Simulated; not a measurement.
**Single-point calculation, with input and output: Zn$_{31}$O$_{32}$ (part 1 of 2)**

- system: Zn$_{31}$O$_{32}$ (defect cell, 63 atoms in the cell)
- method: DFT PBE, scalar-relativistic, plane waves, PAW, spin-polarised

The structure derives from a Materials Project entry.

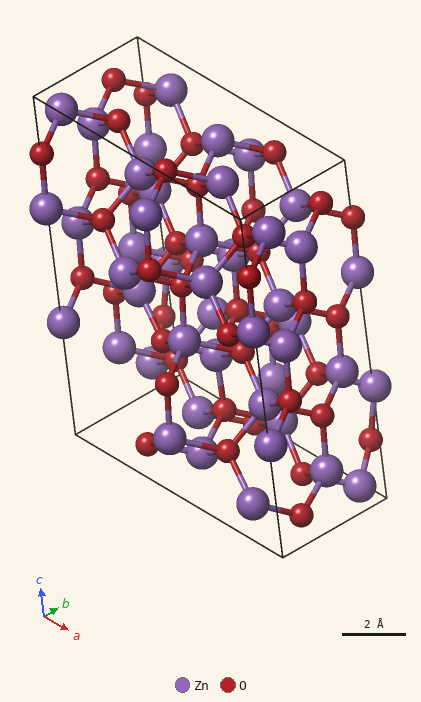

*The structure (ball-and-stick view of the cell of the calculation, seen slightly off an axis).*

**The input**
```yaml
crystal:
  lattice:
    - [5.51757, 5.51757, -3.258779]
    - [-5.51757, 5.51757, 3.258779]
    - [5.51757, -5.51757, 9.776337]
  atoms:
    - { symbol: Zn, position: [0.1823808401, 0.4183684863, 0.4184932277], spin: 0.02 }
    - { symbol: Zn, position: [0.6876065847, 0.6782323951, 0.1712237954], spin: 0.01 }
    - { symbol: Zn, position: [0.182435862, 0.6702717346, 0.6713085344], spin: 0.01 }
    - { symbol: Zn, position: [0.1848906128, 0.9237490823, 0.9235727516], spin: 0.02 }
    - { symbol: Zn, position: [0.6828153391, 0.9183756715, 0.4215851269] }
    - { symbol: Zn, position: [0.6816242486, 0.1696739135, 0.6692238522] }
    - { symbol: Zn, position: [0.6869962815, 0.4184191914, 0.9227145548], spin: 0.01 }
    - { symbol: Zn, position: [0.8159305226, 0.3286795524, 0.3281366442], spin: 0.01 }
    - { symbol: Zn, position: [0.8152678115, 0.5776551227, 0.5776556177] }
    - { symbol: Zn, position: [0.3181919844, 0.8301680402, 0.3291330331] }
    - { symbol: Zn, position: [0.8177424428, 0.829165524, 0.8299104776] }
    - { symbol: Zn, position: [0.8312615463, 0.0834669369, 0.0834487226], spin: 0.05 }
    - { symbol: Zn, position: [0.3183662458, 0.0797050323, 0.5799224159] }
    - { symbol: Zn, position: [0.3201703113, 0.3304335179, 0.8299520146] }
    - { symbol: Zn, position: [0.3198134971, 0.5782333863, 0.079909882] }
    - { symbol: Zn, position: [0.4943245638, 0.9910343607, 0.1700565152], spin: 0.02 }
    - { symbol: Zn, position: [0.4910906941, 0.2351458209, 0.4150486942], spin: 0.02 }
    - { symbol: Zn, position: [0.0017523979, 0.4883847432, 0.1721392677], spin: 0.02 }
    - { symbol: Zn, position: [0.5002702808, 0.4867536211, 0.6704757047] }
    - { symbol: Zn, position: [0.5032543547, 0.739824023, 0.9224927647], spin: 0.01 }
    - { symbol: Zn, position: [0.0011859228, 0.7389291236, 0.4215112061] }
    - { symbol: Zn, position: [0.0014696294, 0.9877198927, 0.670930597] }
    - { symbol: Zn, position: [0.0014367777, 0.2363324871, 0.9208357987], spin: 0.02 }
    - { symbol: Zn, position: [0.4966392221, 0.2618354963, 0.0804866967], spin: 0.02 }
    - { symbol: Zn, position: [0.491882633, 0.5059285925, 0.3248079145], spin: 0.02 }
    - { symbol: Zn, position: [0.0038027299, 0.7646567781, 0.0791005192], spin: 0.02 }
    - { symbol: Zn, position: [0.4983239954, 0.7599806329, 0.5785600644] }
    - { symbol: Zn, position: [0.5027249925, 0.0125959601, 0.8315188081], spin: 0.01 }
    - { symbol: Zn, position: [0.0021346697, 0.0150593261, 0.3300027825], spin: 0.02 }
    - { symbol: Zn, position: [-0.0005672642, 0.2616373279, 0.5797003223] }
    - { symbol: Zn, position: [0.0008675137, 0.5110861447, 0.8291718459] }
    - { symbol: O, position: [0.503352092, 0.0109568265, 0.3303612637], spin: 0.02 }
    - { symbol: O, position: [0.4999941173, 0.2607163003, 0.5777658773], spin: 0.02 }
    - { symbol: O, position: [0.000580338, 0.5129756686, 0.3304397679], spin: 0.02 }
    - { symbol: O, position: [0.5032629918, 0.5126026035, 0.8304420199], spin: 0.01 }
    - { symbol: O, position: [0.499711859, 0.7633273345, 0.0804621167], spin: 0.02 }
    - { symbol: O, position: [0.000380012, 0.7611684607, 0.579936535] }
    - { symbol: O, position: [0.0008341166, 0.0106193013, 0.8290379562], spin: 0.01 }
    - { symbol: O, position: [-0.0316588782, 0.268806474, 0.0667594405], spin: 0.15 }
    - { symbol: O, position: [0.506840835, 0.4922015464, 0.1712775543], spin: 0.02 }
    - { symbol: O, position: [0.4989815576, 0.7361667843, 0.4198511223], spin: 0.02 }
    - { symbol: O, position: [-0.0273330751, 0.9689723791, 0.1681657224], spin: 0.16 }
    - { symbol: O, position: [0.4998713475, 0.9870861975, 0.6709728761], spin: 0.01 }
    - { symbol: O, position: [0.501177541, 0.2391829975, 0.921268467], spin: 0.02 }
    - { symbol: O, position: [-0.0001190169, 0.2395288803, 0.4216671808], spin: 0.02 }
    - { symbol: O, position: [-0.0007615126, 0.4879792403, 0.6701404209] }
    - { symbol: O, position: [0.002001124, 0.7377457396, 0.9197696242], spin: 0.01 }
    - { symbol: O, position: [0.6836188785, 0.1701671351, 0.1703663954], spin: 0.05 }
    - { symbol: O, position: [0.6815765487, 0.4194380798, 0.4193640284], spin: 0.02 }
    - { symbol: O, position: [0.1838440401, 0.6704014645, 0.1705507215], spin: 0.02 }
    - { symbol: O, position: [0.6823335996, 0.6704016396, 0.6705274276] }
    - { symbol: O, position: [0.6843805808, 0.9213855916, 0.9217512204], spin: 0.02 }
    - { symbol: O, position: [0.1836963178, 0.9217695183, 0.4208487234], spin: 0.01 }
    - { symbol: O, position: [0.1833629664, 0.1714066712, 0.6710994667] }
    - { symbol: O, position: [0.1834606965, 0.4195984614, 0.9208309825], spin: 0.01 }
    - { symbol: O, position: [0.3242971787, 0.0778235245, 0.0758988224], spin: 0.2 }
    - { symbol: O, position: [0.3217689752, 0.3359242054, 0.3351521704], spin: 0.19 }
    - { symbol: O, position: [0.8194878711, 0.5820415834, 0.0795204325], spin: 0.05 }
    - { symbol: O, position: [0.3166093126, 0.5779596803, 0.5797034221], spin: 0.03 }
    - { symbol: O, position: [0.3183376782, 0.8288501018, 0.829614895], spin: 0.03 }
    - { symbol: O, position: [0.8198104249, 0.8304164723, 0.3324571575], spin: 0.02 }
    - { symbol: O, position: [0.818434499, 0.0780373939, 0.5799610862] }
    - { symbol: O, position: [0.8174074229, 0.3293046739, 0.8265332968], spin: 0.02 }
magnetization:
  spin_polarized: true
basis:
  ecutwfc: 420
  fft_grid_basis: typed
kpoints:
  mp_grid: { grid: [2, 2, 2] }
hamiltonian:
  xc: pbe
  pseudopotentials: { kind: paw }
scf:
  occupations: { method: gaussian, width: 0.05 }
  n_extra_bands: 23
output:
  forces: true
  stress: false
  eigenvalues: true
  bader: false
  write_density: false
  volumetric_format: npy
  populations: true
  band_densities:
    - { e_range: [-0.25, 0.25] }
    - { e_range: [-1.2, 0.0] }
    - { e_range: [0.0, 1.2] }
  dos:
    e_range: [-30, 8]
    de: 0.02
    method: { smearing: { sigma: 0.03, scheme: gaussian } }
    projected: { site_lists: { O: [O], Zn: [Zn] } }
checkpoint:
  read: start.run
  write: ck
  compress: false
  write_wavefunctions: false
  write_every: 100000
```

Machine: 8 threads of Arm Neoverse V2, 24 GiB of memory available, shared host.

Launched with:
```bash
dft run input.yaml --threads 8 --pin off --max-ram 16384MiB --backend cpu --events-out ev --progress --plain --runs-dir out
```

**Output**
```
Warning: the band count 305 (scf.n_extra_bands) hosts the net moment |M| = 1.4900 μB (N_el = 564) but caps the reachable moment at 2·n_bands − N_el = 46.0000 μB, below the 346 bands that the automatic rule leaves for it — a moment growing past the seed, or the majority channel's smearing tail, pins there with fewer empty majority states than that count leaves; raise or omit scf.n_extra_bands unless the cap is intended
Warning: checkpoint.read: spin seed differs: saved ee1003aeb70e…, current c501bd3bdeca…; the loaded state replaces the seed-built initial guess (but the starting_ns of a DFT+U solve that opens without the state's occupation matrices), so the run may converge into the producing seed's basin, or, where the symmetry group that follows from this deck's starting moments and starting_ns does not hold the saved magnetisation, lose that magnetisation at its first build. Where atoms have moved since the state was saved, this difference can also decide whether moments are moved with them. A self-consistent run of this deck without the state starts from its starting moments and, under a DFT+U term, its starting_ns
scf.n_extra_bands = 23 over 282 filled bands (N_el = 564.0): the run solves 305 bands
Engine: dft, aarch64-unknown-linux-gnu
Pseudopotentials: kind: paw
Pseudopotential: Zn, paw, valence charge 12, recommended cutoff 420 eV (normal), Zn.paw
Pseudopotential: O, paw, valence charge 6, recommended cutoff 420 eV (normal), O.paw
Functional definition: PBE
  parameter kappa = 0.804
  parameter beta = 0.06672455060314922
  exchange = pbe_x(kappa = kappa, mu = beta*pi^2/3)
  correlation = pbe_c(beta = beta)
Crystal: 63 atoms, lattice volume = 793.671 Å³
Basis set: ecut = 420 eV, 15551 PW (Γ), exchange–correlation on 120×120×180 points (8 copies of the dense FFT grid, shifted against one another)
Bands: 305, of which v1, the nominal top of the filled ones, is band 282 counted from 1 (281 counted from 0)
Symmetry: 1 space group operations
Space group: P1 (ITA 1), of the structure as read, at distance tolerance 9.3e-5 Å
Magnetic group: BNS 1.1 (UNI 1), of the structure as read, at distance tolerance 9.3e-5 Å
k-points: 8
Non-local potential: Zn, projectors of the file, l = 0: 2, l = 1: 2, l = 2: 3, l = 3: 1
Non-local potential: O, projectors of the file, l = 0: 2, l = 1: 2, l = 2: 1
PAW form: soft (Blöchl's): semilocal exchange-correlation on the pseudo side does not see the compensation charge
PAW one-centre angular grid: Zn, 590 points (default); XC on 64 Gauss nodes
PAW one-centre angular grid: O, 110 points (default); XC on 64 Gauss nodes
Initial density: read from a saved state, or passed on in memory by an earlier SCF of this step, an earlier step, the calling program or the single point that the run made first
Stability of the state it starts from, as read at its close in the collinear treatment: not read negative (Ritz values of 1 − χ₀K, real part plus size of imaginary part, from 0.78 to 0.96, by its mixing steps under no symmetry); its run was given moments
Starting moments: Σ|m| = 1.49 μB on 44 of 63 sites; this step starts from the density that it was given
Initial wavefunctions: pseudopotential atomic-orbital guess
Functional: x = pbe(κ = 0.804, μ = 0.2195149727645171), c = pbe(β = 0.06672455060314922)
iter 1 solved again at ethr=6.67e-8 eV; its pass at ethr=3.10e-3 eV (dr2=3.76e-4 eV) is discarded
SCF iter   1: F=—  HF=-121053.005871 eV  |F-HF|=—  |Δ(HF+E_count)|=         —  Δρ=1.06e-6 (↑8.23e-7 ↓1.06e-6)  dr2=3.10e-8  dr2_m=6.00e-10  M=1.639 μB ∫|m|=1.846 μB  β_m=0.30  ethr=6.67e-8  ⟨swp⟩=3.9  Hψ=34044  notcnv=0
eigensolver tolerance schedule: the retry pair's looser diagonalisation over-reported the residual by 12141.13 of it (diagonalisation noise at 0.35 of the residual, at the tolerance the schedule requests for it); recorded, not acted on — ethr = c·dr2/N_el stays at c = 1.0e-1
preconditioner: auto → Resta (q_TF=auto, 2.577 Å⁻¹)  ε∞=10.2  [insulator: Δε(μ)=0.049 eV  Ē_g=10.339 eV  σ=0.050 eV  W_gap=0.51  n_scr=238 (ndim 8)  ℏωp=31.3 eV  f_vac=0.082  D(μ)=8.37/eV (n_scr^D=32)  ε∞_Penn≈10.2]
spin=Collinear: Resta preconditioning applied to the charge; magnetization (m = ρ↑ − ρ↓) channel mixes plain (no charge-response kernel on spin).
SCF iter   2: F=—  HF=-121053.006216 eV  |F-HF|=—  |Δ(HF+E_count)|=   3.45e-4  Δρ=5.38e-7 (↑4.59e-7 ↓5.38e-7)  dr2=1.40e-8  dr2_m=1.99e-10  M=1.639 μB ∫|m|=1.846 μB  β_m=0.35  ethr=5.49e-12  ⟨swp⟩=6.8  Hψ=22561  notcnv=0
SCF iter   3: F=-121053.006217 eV  HF=-121053.006216 eV  |F-HF|=4.66e-9  |Δ(HF+E_count)|=   2.97e-9  Δρ=4.35e-7 (↑3.72e-7 ↓4.35e-7)  dr2=1.01e-8  dr2_m=1.02e-10  M=1.639 μB ∫|m|=1.846 μB  ethr=2.48e-12  ⟨swp⟩=1.0  Hψ=9828  notcnv=0
SCF 1 converged in 3 iterations: F = -121053.006217 eV  dr2 = 1.01e-8
  greatest PAW one-centre occupation: 0.989 electrons in one spin orbital (limit 2), on the Zn atom at site 11 (counted from 0), in its partial waves of l = 2
NSCF: frozen V_eff on 8 k-points
SCF converged after 3 iterations
Magnetization: 1.6386 μB (282.8193 up, 281.1807 down)
Absolute magnetization: 1.8545 μB (∫|ρ↑−ρ↓|, with the PAW one-centre terms)
Spin contamination: 0.0217 ħ² per cell (⟨S²⟩ above its minimum at these occupations)
Per-site moments (μB) at R_I (Å): [(0.023489313607999694, 0.776932249808026), (0.005307433562259682, 0.798699274943982), (0.006398125136213655, 0.7992272312166997), (0.023752466639525287, 0.7767516447516007), (0.004140432309905833, 0.795276054564809), (0.004180780366959373, 0.7970061845852051), (0.0051921378208352, 0.7980593702029465), (0.00742426229891851, 0.7951382254251818), (0.0029297965716589764, 0.7973963267942987), (0.003957400266045107, 0.8005436607794859), (0.0038306957201213496, 0.7987558679358682), (0.0459526372861849, 0.7858425161418597), (0.0023545624254252156, 0.8003359584211346), (0.0023280353989556307, 0.801700566836507), (0.003768889538493434, 0.8021351833160338), (0.024995039883562047, 0.7999468681404301), (0.021969243426656328, 0.7980581527982794), (0.018546727451774846, 0.7762759498274328), (0.004506052713505426, 0.8018575887479444), (0.005728841026114824, 0.8005817745105533), (0.002205877370218561, 0.798527452125486), (0.00139265909800231, 0.7983037047137003), (0.016130657812018355, 0.7762087431980557), (0.024609322441903676, 0.8007963793423888), (0.021285763494696467, 0.7983671532677135), (0.018926851111271143, 0.7773041585322212), (0.004169470598629761, 0.800849158747841), (0.0056658009907425, 0.8006561916891348), (0.016288739808724747, 0.7767962085653517), (0.0016250909833070014, 0.7982117328498708), (0.0025820676155165036, 0.7992063426232595), (0.021928437952642578, 0.7987148228427136), (0.022251683138840475, 0.8018575887479444), (0.01605343195430328, 0.798527452125486), (0.012864275620557341, 0.8019917402198046), (0.02307188552722144, 0.8005817745105533), (0.0036386195301885203, 0.7995835829107507), (0.012547133726624271, 0.7983037047137003), (0.15077390070865915, 0.7762087431980557), (0.023144041966355756, 0.7983671532677135), (0.020320608414701364, 0.800849158747841), (0.15729290382246244, 0.7767962085653517), (0.010047085643246006, 0.8029947509467168), (0.022344360993920735, 0.8006561916891348), (0.015782860423319323, 0.7982117328498708), (0.004445787272369284, 0.7995204496562995), (0.013424883904593931, 0.7992063426232595), (0.05397837506260536, 0.7951382254251818), (0.023036467229367703, 0.7973963267942987), (0.01610524859159729, 0.8005436607794859), (0.0047411263290160115, 0.8016413449805102), (0.019526037469056654, 0.7987558679358682), (0.009385157490717543, 0.8003359584211346), (0.0035896010476298367, 0.8006280533275466), (0.009660924320296615, 0.801700566836507), (0.19680486677154313, 0.7767516447516007), (0.19022728128795333, 0.776932249808026), (0.053052939165668174, 0.7980593702029465), (0.032316410214231706, 0.8003876621708518), (0.034511032611662135, 0.7992272312166997), (0.018082758185451603, 0.795276054564809), (0.0036187110414828724, 0.7993404065655019), (0.020284710438476277, 0.7970061845852051)]
Free energy (F): -121053.006217 eV
Harris-Foulkes:  -121053.006216 eV  (|F-HF|=4.66e-9)
Internal energy: -121052.995752 eV  (E = F + TS)
E sigma→0 (E₀):  -121053.000984 eV
Entropy (-TS):   -0.010465 eV (-0.166 meV/atom)
Fermi energy:    6.276363 eV
--- Per-component energies (eV) ---
  E_band       = 532.645014
  E_kinetic    = 9649.178335
  E_local      = -66354.720124  (includes V_loc(G=0)·N_el)
  E_nonlocal   = 20730.412161
  E_hartree    = 27363.367633
  E_xc         = -6581.665837
  E_vxc        = -4584.381099  (∫ρ·V_xc dr)
  E_paw        = -61837.282531  (= ΣΔE_a)
  E_vpaw       = -13634.638987  (= ΣTr[D̂ρ^β])
  E_aug_tail   = 0.066338  (compensation charges beyond the density's cutoff)
  E_ewald      = -44022.351726
  E_smearing   = -0.010465  (= −TS)
  E_closure    = -0.000000  (closes the sum)
  Σ components = -121053.006217   (vs F -121053.006217, Δ=0.00e0)
--- Forces (eV/Å), atoms counted from 1 ---
  atom   1  Zn    -0.00233798    -0.00434879    -0.00874858
  atom   2  Zn     0.00774149    -0.01283347    -0.00313512
  atom   3  Zn     0.00866457     0.00415820     0.00123508
  atom   4  Zn    -0.00334896    -0.00252764     0.00318291
  atom   5  Zn    -0.00836080     0.00475219    -0.00589551
  atom   6  Zn     0.00426881     0.00527765     0.00620267
  atom   7  Zn     0.00383252     0.00718040     0.00296702
  atom   8  Zn     0.00214596     0.00080809    -0.00361048
  atom   9  Zn    -0.00575569    -0.00513609    -0.00179841
  atom  10  Zn    -0.00760835     0.00634063    -0.00744474
  atom  11  Zn    -0.00094863    -0.00027831     0.00744769
  atom  12  Zn     0.00432051     0.00354116    -0.00048723
  atom  13  Zn    -0.00440128    -0.00546830    -0.00116450
  atom  14  Zn    -0.00371957    -0.00043857     0.00805946
  atom  15  Zn     0.00924519    -0.00947254    -0.00052629
  atom  16  Zn    -0.00988526     0.00165728     0.00339267
  atom  17  Zn    -0.01479594    -0.00939102    -0.00448393
  atom  18  Zn    -0.00273099     0.00272186    -0.00960044
  atom  19  Zn     0.00529157    -0.00183871     0.00512999
  atom  20  Zn     0.00648031     0.00390750    -0.00034340
  atom  21  Zn    -0.00633231     0.00278547    -0.00601565
  atom  22  Zn     0.00356831    -0.00504680     0.00712868
  atom  23  Zn     0.00673577    -0.00582642     0.00856953
  atom  24  Zn     0.00693123    -0.00997046     0.00669769
  atom  25  Zn    -0.01156402    -0.01171422    -0.00659834
  atom  26  Zn    -0.00037552    -0.00354958     0.00855172
  atom  27  Zn    -0.00189702     0.00502674    -0.00212218
  atom  28  Zn     0.00529011     0.00519025     0.00427820
  atom  29  Zn    -0.00620249     0.00201473    -0.00880717
  atom  30  Zn    -0.00326428     0.00300986    -0.00528314
  atom  31  Zn     0.00559959    -0.00227527     0.00728191
  atom  32  O      0.01418026    -0.00096386    -0.00357191
  atom  33  O      0.00307829    -0.00050621     0.00288260
  atom  34  O      0.00132518    -0.00734832     0.00844789
  atom  35  O     -0.00638245     0.00129440    -0.00169914
  atom  36  O     -0.01127562     0.01269837     0.00031383
  atom  37  O     -0.00043455     0.00136298    -0.00173083
  atom  38  O     -0.00031197    -0.00054329    -0.01077600
  atom  39  O      0.01038012    -0.01622481     0.00483181
  atom  40  O     -0.00077019     0.01282836    -0.00689392
  atom  41  O      0.00737656     0.00046476     0.00672128
  atom  42  O     -0.01338452     0.01335361    -0.00655150
  atom  43  O     -0.00077661    -0.00389575    -0.00099794
  atom  44  O      0.00308040    -0.00824296    -0.00010750
  atom  45  O     -0.00840559     0.00437164     0.00993416
  atom  46  O     -0.00048863     0.00004445    -0.00052104
  atom  47  O     -0.00283566     0.00023111    -0.00718124
  atom  48  O     -0.00584339    -0.00193420    -0.01055400
```

Run time: the run behind this (63 atoms in its input, 3 SCF iterations) took 4.3 min of wall time on 8 threads of Arm Neoverse V2. The machine was shared, so the time is rough. The program was a development build.
